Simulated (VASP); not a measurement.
# Electronic density of states of Ir₂P

Ir₂P (space group Fm3̄m, No. 225), with a = 5.548 Å. Calculated in VASP with the r²SCAN+rVV10 functional (10 × 10 × 10 k-points). The cell was relaxed with r²SCAN+rVV10. Zero is the Fermi level.

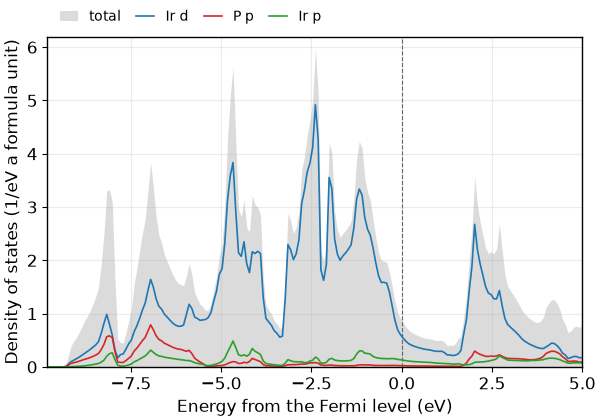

At the Fermi level there are 0.87 states per eV and formula unit; within 0.3 eV of it the states are mostly Ir d (about 70 %), then Ir p (15 %). That is little beside the 2.6 that the 2 eV below average. From about −9.3 eV up to zero the filled states follow one another without a break and hold 21 electrons a formula unit; taken together they are mostly Ir d (about 70 %). The run's other 2 electrons a formula unit lie deeper. The curves by orbital and the shares of the total count only what lies inside spheres round the atoms; the rest lies between them. No spin–orbit coupling is included, which for Ir changes the states noticeably.

Run time: 2.2 min on 2 MPI ranks of AMD EPYC 7R43 (Zen 3), shared host (VASP, SCF and DOS, r2SCAN+rVV10, PIr2, 3 atoms, k-mesh 10×10×10, cutoff 400 eV).
